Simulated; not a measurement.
# Magnetic order in a calculation of Li₃MnO₄

Li₃MnO₄ (space group P1, No. 1). Collinear spins, PBEsol+U. Red arrows stand for moments up, blue ones for moments down; the arrows' direction in space is only a way to draw them. Other atoms are drawn small. Thin lines mark a cell that repeats in the calculation.

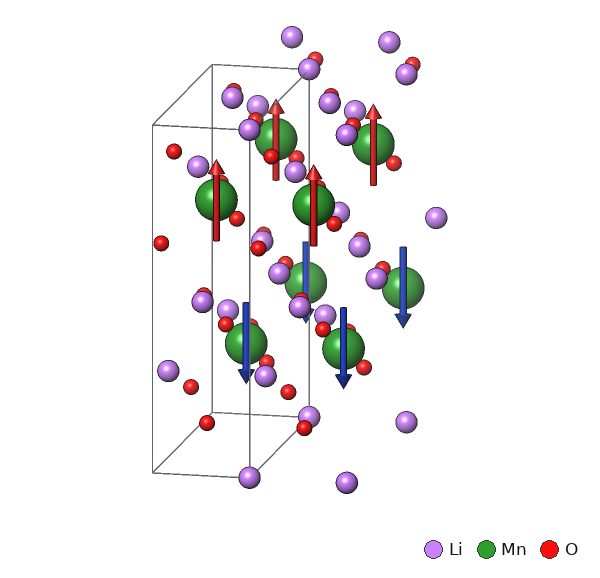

The Mn atoms carry 2.70 μB each, as the program attributes them to the atoms. Weaker moments, up to 0.37 μB on O, have no arrow. Counted once each, as many moments point up as down, so the order is antiferromagnetic; the picture shows some atoms more than once. Seen from any one Mn atom, both Mn at 2.85 Å are parallel; of the 4 Mn at 5.08 Å, 2 are parallel and 2 antiparallel; both Mn at 5.71 Å are parallel. One run doesn't tell whether another order has a lower energy.

The run (SCF, PBEsol+U, spin-polarised, Li3MnO4, 16 atoms, k-mesh 12×6×3, cutoff 420 eV) took 57 s on 4 threads of Arm Neoverse V1, shared host.
